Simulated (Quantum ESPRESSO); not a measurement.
# How the atoms of BaO₂ vibrate

BaO₂ (space group Cmmm, No. 65), with a = 3.909 Å, b = 6.816 Å and c = 3.460 Å. The arrows show how the atoms move in one of the vibrations at the zone centre; half a period later all arrows turn round. Modes computed with LDA in Quantum ESPRESSO (a plane-wave cutoff of 612 eV and 8 × 8 × 6 k-points), at the computed lattice constants.

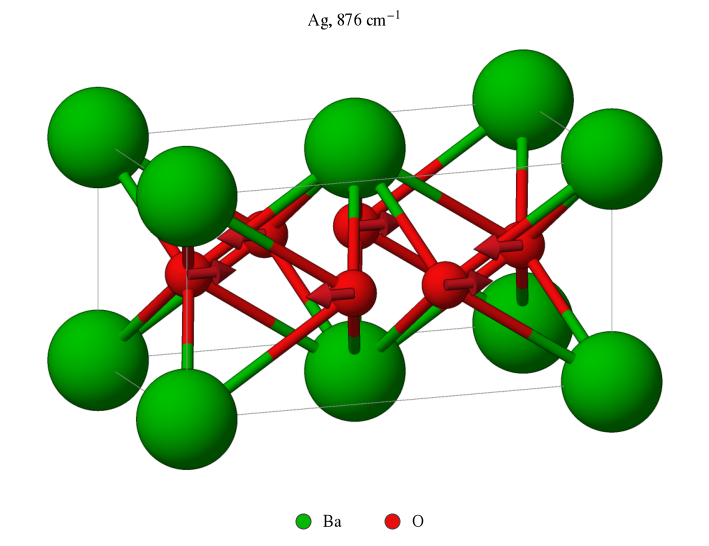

The Ag mode at 876 cm⁻¹: only O atoms move. It absorbs no infrared light.

The run says nothing on whether this crystal structure is the stable one.

Wall times in the study that this comes from, which may hold more runs than are used here (LDA, BaO2, 3 atoms, k-mesh 8×8×6, cutoff 45 Ry), on shared hosts:

| program | run | hardware | wall time |
| --- | --- | --- | --- |
| Quantum ESPRESSO's pw.x | SCF | 4 MPI ranks of Arm Neoverse V2 | 8.7 s |
| Quantum ESPRESSO's ph.x | phonons by linear response | 4 MPI ranks of Arm Neoverse V2 | 2.7 min |
| Quantum ESPRESSO's dynmat.x | zone-centre modes, IR and Raman | 1 thread of Arm Neoverse V2 | 0.47 s |

Each time is that of one step. Some steps read the files of earlier runs, which need not all be listed here.

[This study's Quantum ESPRESSO runs used version 7.5.]
